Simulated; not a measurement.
# Quasi-harmonic thermodynamics of CaS (Oldhamite, Fm-3m)

Wanted: α(T), C_P(T) and B(T) of CaS (Oldhamite) in the quasi-harmonic approximation.

What experiment has found for this phase:
- heat capacity C_P per formula unit 47.4 J/mol/K near room temperature (given in “High-Throughput Prediction of Finite-Temperature Properties using the Quasi-Harmonic Approximation”, 2016, arXiv:1603.06924)

Calculated with an electronic-structure code; DFT RPBE, scalar-relativistic, plane waves, PAW.

The database entry behind the starting cell differs from later determinations by our own check (0.1 to 0.3 % short, probably kX units), so it need not match the best structure at ambient conditions.

## Step 1: Starting point

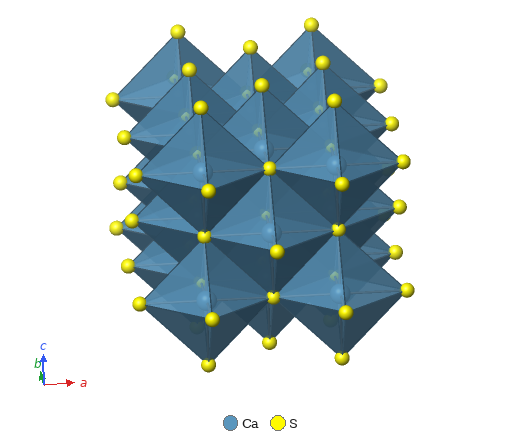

The cell as given, slightly off an axis (calcium blue, sulfur yellow). 1×2×1 cells are drawn. This picture shows the conventional cell, with its axes. Some periodic images of atoms are drawn too.

## Step 2: Probe on a coarse mesh

A cheap single point shows whether the cell is a metal or an insulator and how far it is from rest; that sets the k-mesh and the occupations of what follows.

The input, input.yaml:

```yaml
crystal:
  lattice:
    - [0.0, 2.843, 2.843]
    - [2.843, 0.0, 2.843]
    - [2.843, 2.843, 0.0]
  atoms:
    - { symbol: Ca, position: [0.0, 0.0, 0.0] }
    - { symbol: S, position: [0.5, 0.5, 0.5] }
kpoints:
  mp_grid: { grid: [6, 6, 6] }
hamiltonian:
  xc: rpbe
scf:
  occupations: { method: gaussian, width: 0.1 }
output:
  forces: true
  stress: true
  eigenvalues: true
```

The run is started by

```sh
> dft run input.yaml --threads 2 --pin off --max-ram 5120MiB --backend cpu --events-out ev --progress --plain --runs-dir out
```

Numbers of over 12 decimals in the logs are rounded to 6 here.

The program printed:

```text
Engine: dft, aarch64-unknown-linux-gnu
Pseudopotentials: kind: paw
Pseudopotential: Ca, paw, valence charge 10, recommended cutoff 420 eV (normal), Ca.paw
Pseudopotential: S, paw, valence charge 6, recommended cutoff 420 eV (normal), S.paw
Functional definition: RPBE
  parameter kappa = 0.804
  parameter beta = 0.066725
  exchange = rpbe_x(kappa = kappa, mu = beta*pi^2/3)
  correlation = pbe_c(beta = beta)
Crystal: 2 atoms, lattice volume = 45.958 Å³
Basis set: ecut = 420 eV, 893 PW (Γ), exchange–correlation on 54×54×54 points (8 copies of the dense FFT grid, shifted against one another)
Bands: 12, of which v1, the nominal top of the filled ones, is band 8 counted from 1 (7 counted from 0)
Symmetry: 48 space group operations
Space group: Fm-3m (ITA 225), of the structure as read, at distance tolerance 3.6e-5 Å
k-points: 16 of 216
Non-local potential: Ca, projectors of the file, l = 0: 3, l = 1: 2, l = 2: 2
Non-local potential: S, projectors of the file, l = 0: 2, l = 1: 2, l = 2: 2
PAW form: soft (Blöchl's): semilocal exchange-correlation on the pseudo side does not see the compensation charge
PAW frozen core: Ca, regenerated for the run's functional, and the local potential with it (the file was generated under x = pbe(κ = 0.804, μ = 0.219515), c = pbe(β = 0.066725))
PAW frozen core: S, regenerated for the run's functional, and the local potential with it (the file was generated under x = pbe(κ = 0.804, μ = 0.219515), c = pbe(β = 0.066725))
PAW one-centre angular grid: Ca, 110 points (default); XC on 64 Gauss nodes
PAW one-centre angular grid: S, 110 points (default); XC on 64 Gauss nodes
Initial density: superposition of atomic densities (neutral atoms: chi_scale 0, normalization atom), corrected by the library's trained network
Initial wavefunctions: pseudopotential atomic-orbital guess
Functional: x = rpbe, c = pbe(β = 0.066725)
SCF iter   1: F=—  HF=-2730.973805 eV  |F-HF|=—  |Δ(HF+E_count)|=         —  Δρ=2.38e-3  dr2=2.82e-3  ethr=1.77e-3  ⟨swp⟩=6.5  Hψ=1304  notcnv=0
preconditioner: auto → none  [insulator: Δε(μ)=2.495 eV  Ē_g=16.445 eV  σ=0.100 eV  W_gap=1.00  n_scr=14 (ndim 8)  ℏωp=20.5 eV  f_vac=0.000  D(μ)=0.00/eV (n_scr^D=0)  ε∞_Penn≈2.6]
SCF iter   2: F=—  HF=-2730.973730 eV  |F-HF|=—  |Δ(HF+E_count)|=   7.55e-5  Δρ=1.34e-3  dr2=5.21e-4  ethr=1.76e-5  ⟨swp⟩=2.1  Hψ=389  notcnv=0
SCF iter   3: F=—  HF=-2730.973721 eV  |F-HF|=—  |Δ(HF+E_count)|=   9.38e-6  Δρ=6.18e-4  dr2=1.04e-4  ethr=3.26e-6  ⟨swp⟩=2.5  Hψ=280  notcnv=0
SCF iter   4: F=—  HF=-2730.973763 eV  |F-HF|=—  |Δ(HF+E_count)|=   4.20e-5  Δρ=1.73e-4  dr2=1.44e-5  ethr=6.49e-7  ⟨swp⟩=1.0  Hψ=192  notcnv=0
SCF iter   5: F=—  HF=-2730.973817 eV  |F-HF|=—  |Δ(HF+E_count)|=   5.49e-5  Δρ=2.84e-5  dr2=6.09e-7  ethr=9.00e-8  ⟨swp⟩=2.4  Hψ=246  notcnv=0
SCF iter   6: F=-2730.973817 eV  HF=-2730.973817 eV  |F-HF|=1.70e-9  |Δ(HF+E_count)|=   4.44e-8  Δρ=2.67e-6  dr2=2.87e-9  ethr=6.25e-10  ⟨swp⟩=6.2  Hψ=1011  notcnv=0
SCF 1 converged in 6 iterations: F = -2730.973817 eV  dr2 = 2.87e-9
  greatest PAW one-centre occupation: 0.995 electrons in one spin orbital (limit 2), on the Ca atom at site 0 (counted from 0), in its partial waves of l = 0
SCF converged after 6 iterations
Free energy (F): -2730.973817 eV
Harris-Foulkes:  -2730.973817 eV  (|F-HF|=1.70e-9)
Internal energy: -2730.973817 eV  (E = F + TS)
E sigma→0 (E₀):  -2730.973817 eV
Fermi energy:    7.359806 eV
--- Per-component energies (eV) ---
  E_band       = -132.525342
  E_kinetic    = 387.130894
  E_local      = -820.802300  (includes V_loc(G=0)·N_el)
  E_nonlocal   = 90.176861
  E_hartree    = 270.369611
  E_xc         = -237.038817
  E_vxc        = -261.212316  (∫ρ·V_xc dr)
  E_paw        = -1465.588160  (= ΣΔE_a)
  E_vpaw       = -68.556390  (= ΣTr[D̂ρ^β])
  E_aug_tail   = -0.000004  (compensation charges beyond the density's cutoff)
  E_ewald      = -955.134092
  E_core_change = -0.087810  (= ΣΔE_core)
  E_smearing   = -0.000000  (= −TS)
  E_closure    = -0.000000  (closes the sum)
  Σ components = -2730.973817   (vs F -2730.973817, Δ=0.00e0)
--- Forces (eV/Å), atoms counted from 1 ---
  atom   1  Ca    -0.00000000     0.00000000    -0.00000000
  atom   2  S      0.00000000     0.00000000    -0.00000000
  max |Σ_I F_I| component: 3.22e-30 eV/Å
--- Stress (GPa, compression-positive) ---
        3.042162      -0.000000       0.000000
       -0.000000       3.042162      -0.000000
       -0.000000       0.000000       3.042162
  P = ⅓ Tr σ = 3.0422 GPa (30.422 kbar)
--- Band table (eV; the first three rows and the last of 16) ---
  k-point 0: bands = [... 4 lower, -5.1948, 6.1223, 6.1223, 6.1223, 10.3884, 10.3884, 10.3884, 10.5007]
  k-point 1: bands = [... 4 lower, -5.0106, 5.1050, 5.7606, 5.7606, 10.4197, 10.7741, 10.7741, 11.6369]
  k-point 2: bands = [... 4 lower, -4.6112, 3.6735, 5.2057, 5.2057, 10.7880, 11.6994, 11.6994, 12.9372]
  k-point 15: bands = [... 4 lower, -4.4887, 4.0860, 4.7376, 4.7586, 9.8996, 12.1117, 12.1278, 12.7240]
```

Elapsed: 0.4 s, on 2 threads of Arm Neoverse V2, shared host; peak memory 0.26 GiB.

In the SCF lines HF is the Harris–Foulkes energy and dr2 the Hartree energy of the density residual, in eV; the loop may stop once dr2 is under the threshold and the program's other checks hold. Hψ counts applications of the Hamiltonian.

This step gave:

```
pressure          : 3.042 GPa
gap on the k-mesh : 2.475 eV
volume per atom   : 22.98 Å³
```

The start is under 3.0 GPa at this level and looks like an insulator or semiconductor on this mesh.

## Step 3: Relaxation

Phonons are second derivatives about a minimum, so cell and atoms are relaxed first, inside the symmetry of the start.

input.yaml, the sections that differ from step 2:

```yaml
kpoints:
  mp_grid: { grid: [8, 8, 8] }
scf:
  occupations: { method: gaussian, width: 0.02 }
relax:
  adjacent_minimum: "off"
  f_tol: 0.005
  max_steps: 80
  cell: { stress_tol: 0.05 }
# crystal, hamiltonian, output: as in step 2
```

The program printed:

```text
[...]
Crystal: 2 atoms, lattice volume = 45.958 Å³
Basis set: ecut = 420 eV, 893 PW (Γ), exchange–correlation on 54×54×54 points (8 copies of the dense FFT grid, shifted against one another)
Bands: 12, of which v1, the nominal top of the filled ones, is band 8 counted from 1 (7 counted from 0)
Symmetry: 48 space group operations
[...]
k-points: 29 of 512
[...]
SCF iter   1: F=—  HF=-2730.974345 eV  |F-HF|=—  |Δ(HF+E_count)|=         —  Δρ=2.37e-3  dr2=2.72e-3  ethr=1.77e-3  ⟨swp⟩=7.6  Hψ=2518  notcnv=0
[...]
SCF iter   6: F=-2730.974246 eV  HF=-2730.974246 eV  |F-HF|=3.00e-9  |Δ(HF+E_count)|=   2.88e-9  Δρ=2.25e-6  dr2=9.46e-10  ethr=3.83e-10  ⟨swp⟩=2.5  Hψ=1222  notcnv=0
SCF 1 converged in 6 iterations: F = -2730.974246 eV  dr2 = 9.46e-10
[...]
relax step   1: F+E_penalty+E_count = -2730.97424557 eV  Δ(F+E_penalty+E_count) = +0.000e0 eV  max|allowed force component| = 4.865e-30 eV/Å  Δτ_max = 0.0000 Å  P = +3.036 GPa  Ω = 45.958 Å³  (6 SCF iters, dr2 threshold 1.00e-7 eV, accepted)
Crystal: 2 atoms, lattice volume = 49.726 Å³
Basis set: ecut = 420 eV, 941 PW (Γ), exchange–correlation on 54×54×54 points (8 copies of the dense FFT grid, shifted against one another)
[...]
iter 1 solved again at ethr=4.82e-5 eV; its pass at ethr=3.10e-3 eV (dr2=7.72e-3 eV) is discarded
[...]
SCF iter   6: F=-2730.991432 eV  HF=-2730.991432 eV  |F-HF|=1.74e-8  |Δ(HF+E_count)|=   2.18e-6  Δρ=3.56e-6  dr2=8.64e-9  ethr=1.25e-9  ⟨swp⟩=6.6  Hψ=1855  notcnv=0
SCF 2 converged in 6 iterations: F = -2730.991432 eV  dr2 = 8.64e-9
relax step   2: F+E_penalty+E_count = -2730.99143234 eV  Δ(F+E_penalty+E_count) = -1.719e-2 eV  max|allowed force component| = 3.418e-30 eV/Å  Δτ_max = 0.0000 Å  P = -1.274 GPa  Ω = 49.726 Å³  energy of the carried Pulay correction = -1.951e-4 eV  (6 SCF iters, dr2 threshold 2.00e-7 eV, accepted)
Crystal: 2 atoms, lattice volume = 48.550 Å³
[...]
SCF iter   5: F=-2730.996647 eV  HF=-2730.996647 eV  |F-HF|=1.50e-7  |Δ(HF+E_count)|=   2.18e-6  Δρ=1.30e-5  dr2=1.06e-7  ethr=1.25e-9  ⟨swp⟩=3.0  Hψ=1396  notcnv=0
SCF 3 converged in 5 iterations: F = -2730.996647 eV  dr2 = 1.06e-7
relax step   3: F+E_penalty+E_count = -2730.99664681 eV  Δ(F+E_penalty+E_count) = -5.214e-3 eV  max|allowed force component| = 1.759e-30 eV/Å  Δτ_max = 0.0000 Å  P = -0.106 GPa  Ω = 48.550 Å³  energy of the carried Pulay correction = -1.358e-4 eV  (5 SCF iters, dr2 threshold 2.00e-7 eV, accepted)
[...]
relax step   4: F+E_penalty+E_count = -2730.99668523 eV  Δ(F+E_penalty+E_count) = -3.842e-5 eV  max|allowed force component| = 2.745e-30 eV/Å  Δτ_max = 0.0000 Å  P = -0.004 GPa  Ω = 48.454 Å³  energy of the carried Pulay correction = -1.309e-4 eV  (4 SCF iters, dr2 threshold 2.82e-8 eV, accepted)
Basis set: ecut = 420 eV, 941 PW (Γ), exchange–correlation on 60×60×60 points (8 copies of the dense FFT grid, shifted against one another)
[...]
SCF iter   1: F=—  HF=-2730.996819 eV  |F-HF|=—  |Δ(HF+E_count)|=         —  Δρ=5.33e-5  dr2=1.90e-7  ethr=6.72e-7  ⟨swp⟩=2.8  Hψ=3374  notcnv=0
eigensolver tolerance schedule: the retry pair's looser diagonalisation over-reported the residual by 563.73 of it (diagonalisation noise at 0.14 of the residual, at the tolerance the schedule requests for it); recorded, not acted on — ethr = c·dr2/N_el stays at c = 1.0e-1
[...]
SCF iter   2: F=—  HF=-2730.996826 eV  |F-HF|=—  |Δ(HF+E_count)|=   6.30e-6  Δρ=2.62e-5  dr2=4.90e-8  ethr=1.19e-9  ⟨swp⟩=2.0  Hψ=577  notcnv=0
[...]
SCF iter   7: F=-2730.996826 eV  HF=-2730.996826 eV  |F-HF|=1.82e-12  |Δ(HF+E_count)|=  9.09e-12  Δρ=3.25e-8  dr2=5.82e-13  ethr=1.00e-12  ⟨swp⟩=5.4  Hψ=1258  notcnv=0
SCF 5 converged in 7 iterations: F = -2730.996826 eV  dr2 = 5.82e-13
relax step   5: F+E_penalty+E_count = -2730.99682611 eV  Δ(F+E_penalty+E_count) = -1.409e-4 eV  max|allowed force component| = 2.104e-30 eV/Å  Δτ_max = 0.0000 Å  P = -0.004 GPa  Ω = 48.454 Å³  stress off target by 3.58e-3 GPa  SCF on the basis re-selected at this cell (its energy is not comparable with the rows above)  (7 SCF iters)
basis re-selected at this cell: Δ(F+E_penalty+E_count) = -1.409e-4 eV, ΔP = +0.001 GPa vs the last step (what re-selecting the basis moved, of the pressure what is left beyond the Pulay correction that the steps carried, after the strain that the cell walked since its last selection, with what the two solves' SCF thresholds leave and, on support functions, any second-order correction that the steps lacked; it is no measure of the basis error at this ecutwfc). The dense FFT grid was sized anew with the basis: this SCF ran on 30×30×30 points, the steps before it on 27×27×27, so part of this shift can come from that change (see relax.cell in the input reference). [rest of the remark cut]
SCF converged after 7 iterations
Free energy (F): -2730.996826 eV
[...]
Internal energy: -2730.996826 eV  (E = F + TS)
E sigma→0 (E₀):  -2730.996826 eV
Fermi energy:    6.884431 eV
[...]
--- Stress (GPa, compression-positive) ---
       -0.003580       0.000000      -0.000000
       -0.000000      -0.003580      -0.000000
       -0.000000      -0.000000      -0.003580
  P = ⅓ Tr σ = -0.0036 GPa (-0.036 kbar)
--- Band table (eV; the first three rows and the last of 29) ---
  k-point 0: bands = [... 4 lower, -5.5571, 5.5912, 5.5912, 5.5912, 9.6495, 9.8565, 9.8565, 9.8565]
  k-point 1: bands = [... 4 lower, -5.4637, 4.9823, 5.3929, 5.3929, 9.8193, 10.0666, 10.0666, 10.4114]
  k-point 2: bands = [... 4 lower, -5.2272, 3.9003, 4.9950, 4.9950, 9.9493, 10.6007, 10.6007, 11.6623]
  k-point 28: bands = [... 4 lower, -4.8996, 3.9304, 3.9304, 4.1662, 10.4558, 10.4558, 11.5206, 11.8572]
--- Relaxed structure (4 steps of the walk, 4 accepted, 1 SCFs on fresh bases) ---
  F+E_penalty+E_count = -2730.99682611 eV   max|allowed force component| = 2.104e-30 eV/Å   (the final SCF, on the basis selected at the relaxed cell)
  cell:  # Å, volume = 48.4537 Å³
    - [0, 2.893559, 2.893559]
    - [2.893559, 0, 2.893559]
    - [2.893559, 2.893559, 0]
  atoms:
    - { symbol: Ca, position: [0, 0, 0] }
    - { symbol: S, position: [0.5, 0.5, 0.5] }
```

Elapsed: 2.7 s, on 2 threads; peak memory 0.3 GiB.

The steps of the relaxation:

```tsv
step	energy less that of the first step (eV)	largest force component (eV/Å)	pressure (GPa)	volume (Å³)
1	0.0000	0.0000	3.04	45.96
2	-0.0172	0.0000	-1.27	49.73
3	-0.0224	0.0000	-0.11	48.55
4	-0.0224	0.0000	0.00	48.45
5*	-0.0226	0.0000	0.00	48.45
```

Relaxation steps marked * repeat the geometry before them on a plane-wave basis chosen anew for their cell, so energy and pressure can jump there.

The run keeps the 48 symmetry operations that it works with, so distortions that break them were not tested.

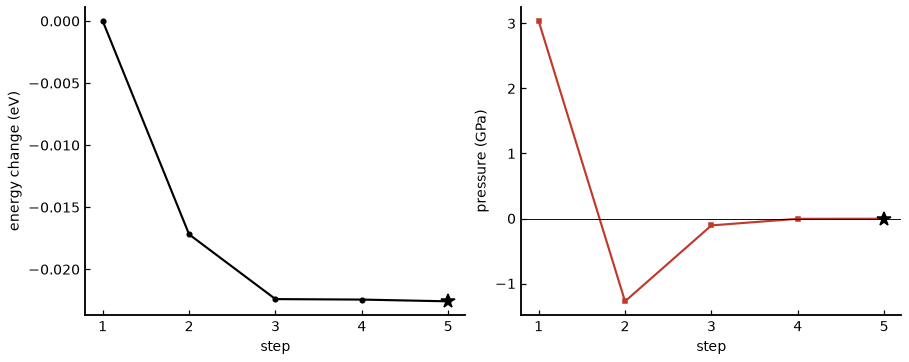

Energy and pressure along the relaxation. Stars mark steps on a basis chosen anew.

```tsv
conventional cell, symmetrised	before	after	change
a (Å)	5.686	5.787	+1.8 %
b (Å)	5.686	5.787	+1.8 %
c (Å)	5.686	5.787	+1.8 %
volume (Å³/atom)	22.98	24.23	+5.4 %
```

Final coordinates:

```cif
data_structure
_symmetry_space_group_name_H-M 'P 1'
_symmetry_Int_Tables_number 1
_cell_length_a 4.0921
_cell_length_b 4.0921
_cell_length_c 4.0921
_cell_angle_alpha 60.000
_cell_angle_beta 60.000
_cell_angle_gamma 60.000
_cell_volume 48.45
loop_
_atom_site_label
_atom_site_type_symbol
_atom_site_fract_x
_atom_site_fract_y
_atom_site_fract_z
_atom_site_occupancy
Ca1 Ca 0.00000 0.00000 0.00000 1
S2 S 0.50000 0.50000 0.50000 1
```

This step gave:

```
pressure          : -0.003580 GPa
gap on the k-mesh : 2.586 eV
volume per atom   : 24.23 Å³
```

The relaxation ends with a pressure of 0.00 GPa.

## Step 4: Relaxing to small residual forces and stress

The thresholds are tightened for a last relaxation ahead of the phonons, and where mesh or smearing change with them the cell follows.

input.yaml, the sections that differ from step 3:

```yaml
crystal:
  lattice:
    - [0.0, 2.8935591281, 2.8935591281]
    - [2.8935591281, 0.0, 2.8935591281]
    - [2.8935591281, 2.8935591281, 0.0]
  atoms:
    - { symbol: Ca, position: [0.0, 0.0, 0.0] }
    - { symbol: S, position: [0.5, 0.5, 0.5] }
scf:
  occupations: { method: fixed }
relax:
  adjacent_minimum: "off"
  f_tol: 0.001
  max_steps: 60
  cell: { stress_tol: 0.01 }
# kpoints, hamiltonian, output: as in step 3
```

The program printed:

```text
[...]
Crystal: 2 atoms, lattice volume = 48.454 Å³
Basis set: ecut = 420 eV, 941 PW (Γ), exchange–correlation on 60×60×60 points (8 copies of the dense FFT grid, shifted against one another)
Bands: 12, of which v1, the nominal top of the filled ones, is band 8 counted from 1 (7 counted from 0)
Symmetry: 48 space group operations
[...]
k-points: 29 of 512
[...]
k-point 28: bands = [... 4 lower, -4.8996, 3.9304, 3.9304, 4.1662, 10.4558, 10.4558, 11.5206, 11.8572]
--- Relaxed structure (1 steps of the walk, 1 accepted, 1 SCFs on fresh bases) ---
[...]
cell:  # Å, volume = 48.4537 Å³
    - [0.0, 2.8935591281, 2.8935591281]
    - [2.8935591281, 0.0, 2.8935591281]
    - [2.8935591281, 2.8935591281, 0.0]
  atoms:
    - { symbol: Ca, position: [0.0, 0.0, 0.0] }
    - { symbol: S, position: [0.5, 0.5, 0.5] }
[key lines of the parts left out:]
SCF converged after 9 iterations
Free energy (F): -2730.996826 eV
Fermi energy:    5.591233 eV
P = ⅓ Tr σ = -0.0036 GPa (-0.036 kbar)
```

Wall time 1.3 s (2 threads); peak memory 0.29 GiB; 2.4 s of CPU time.

Little changed from the start: no atom moved by 0.005 Å and no cell edge by 0.1 %.

The residual pressure is -0.0036 GPa, small enough for phonons.

## Step 5: An input with a fault

This input was changed on purpose, to see how the program answers.

input.yaml, the sections that differ from step 4:

```yaml
scf:
  occupations: { method: fixed }
  max_iter: 80
output:
  eigenvalues: true
phonons:
  supercell: [2, 2, 2]
  qmesh: [4, 4, 4]
  thermal_expansion: {}
# crystal, kpoints, hamiltonian: as in step 4
# relax: removed
```

The program printed:

```text
Error: invalid value for `phonons.qmesh`: set beside supercell — each asks for the run's force constants: supercell solves them in one diagonal repeat, and qmesh at the wavevectors of a mesh, each in its own smallest supercell; remove one of the two (the mesh that the density of states and the thermodynamic sums are integrated on is interpolated_qmesh)
```

Elapsed: 0.01 s, on 2 threads; peak memory 0.05 GiB.

The input was rejected at the start.

The program's message: “Error: invalid value for `phonons.qmesh`: set beside supercell — each asks for the run's force constants: supercell solves them in one diagonal repeat, and qmesh at the wavevectors of a mesh, each in …”

The fault put into the input: a supercell and a q mesh together.

[end of part 1 of 3]

[Logs are printed without paths, hosts, clocks, repeated set-up lines and the standing remarks that a program may print on its own settings, such as how far it seeks lower states.]

[Hosts, paths, dates, database ids (printed as entryN), source tags and the programs' standing remarks are cut or masked in the printed files.]

[A step with changed settings may run another functional than the one named; its input shows which.]
